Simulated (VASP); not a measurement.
# ZrS₂: infrared lines

ZrS₂, trigonal, space group P3̄m1 (No. 164), with a = 3.627 Å and c = 5.881 Å. Zone-centre modes computed with PBEsol in VASP (10 × 10 × 6 k-points), at the computed lattice constants. Each line is drawn with a width of 6 cm⁻¹, chosen for the plot; the lines are those of transverse modes, and the longitudinal ones of polar modes lie higher.

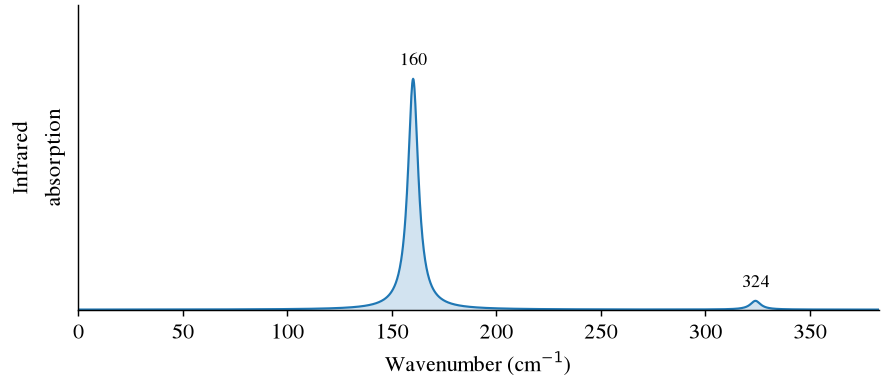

The primitive cell has three atoms, so there are 6 optical modes at the zone centre; they fall on four frequencies. The strongest infrared line is the one at 160.2 cm⁻¹.

| frequency (cm⁻¹) | modes | infrared (strongest = 100) |
| --- | --- | --- |
| 160.2 | 2 | 100 |
| 250.3 | 2 | 0 |
| 312.9 | 1 | 0 |
| 324.0 | 1 | 3.8 |

Its layers are held together partly by dispersion forces, which PBEsol leaves out, so spacings and soft modes between them are uncertain.

Cost of the run (VASP, DFPT phonons and dielectric response, PBEsol, ZrS2, 3 atoms, k-mesh 10×10×6, cutoff 450 eV): 17 min of wall time on 2 MPI ranks of AMD EPYC 9R45 (Zen 5), shared host.
